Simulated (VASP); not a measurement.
# EuCd₂As₂ seen along its three axes

EuCd₂As₂ (space group P3̄m1, No. 164), with a = 4.370 Å and c = 6.973 Å. The picture shows the structure after relaxing cell and atoms with LDA in VASP.

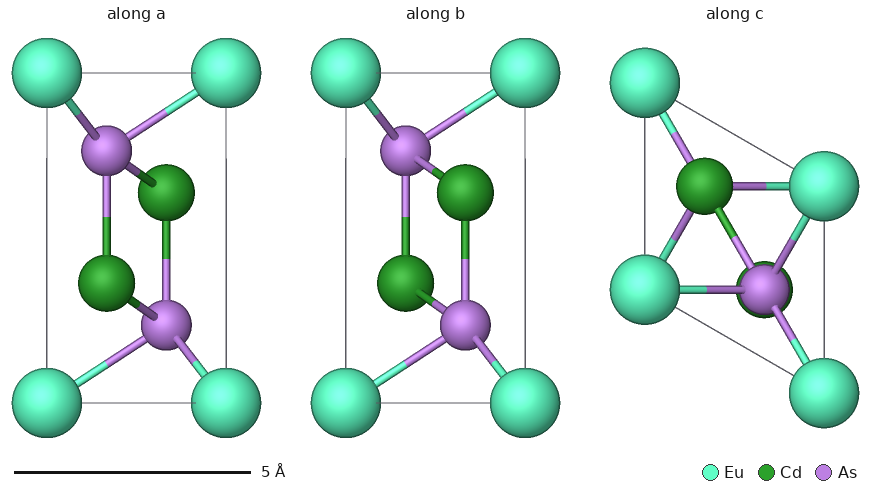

Down c the outline of the cell is a rhombus with angles of 60° and 120°, 4.37 Å on a side. The other two views show the cell's height c = 6.97 Å.

Atoms that lie behind one another merge in such a view: the 12 balls drawn show at 8 places down a, 8 places down b and 6 places down c.

Measured cost: 9.7 min on 8 MPI ranks of Intel Xeon 6975P-C (Granite Rapids), shared host (VASP, cell relaxation, LDA, spin-polarised, EuCd2As2, 5 atoms, k-mesh 9×9×6, cutoff 450 eV).
